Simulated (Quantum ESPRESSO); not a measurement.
# How the atoms sit in CaCl₂

CaCl₂ in the orthorhombic space group Pnnm; a = 6.219 Å, b = 6.415 Å and c = 4.123 Å. The picture shows the structure after relaxing cell and atoms with PBEsol in Quantum ESPRESSO.

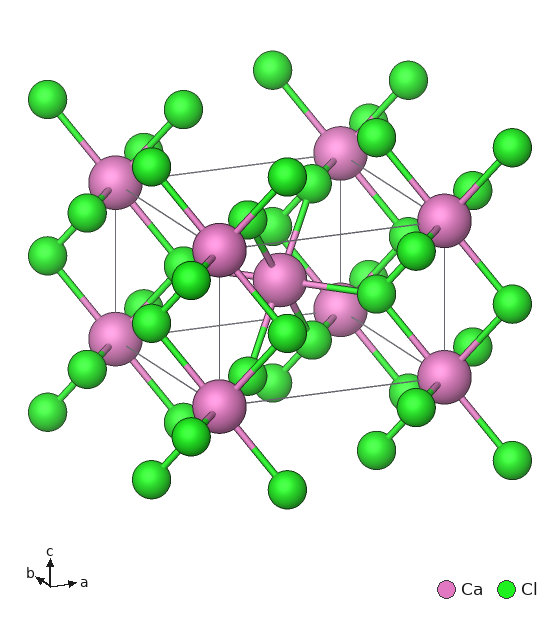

The frame is the conventional cell. Atoms beyond the cell are drawn where they complete the neighbours of those inside.

**By how many Cl atoms is Ca surrounded, and in which shape?** Six Cl, at the corners of an octahedron, 2.72 Å away.

**And seen from Cl: to which atoms is it bound?** To three Ca.

**Which formula do these two numbers give?** Each Ca has 6 bonds to Cl and each Cl has 3 to Ca, so there are 6/3 = 2 Cl for each Ca: CaCl₂.

The run (Quantum ESPRESSO's pw.x, cell relaxation, PBEsol, CaCl2, 6 atoms, k-mesh 4×4×6, cutoff 612.3 eV) took 6.8 min on 4 MPI ranks of Arm Neoverse V2, shared host.

[This study's Quantum ESPRESSO runs used version 7.5.]
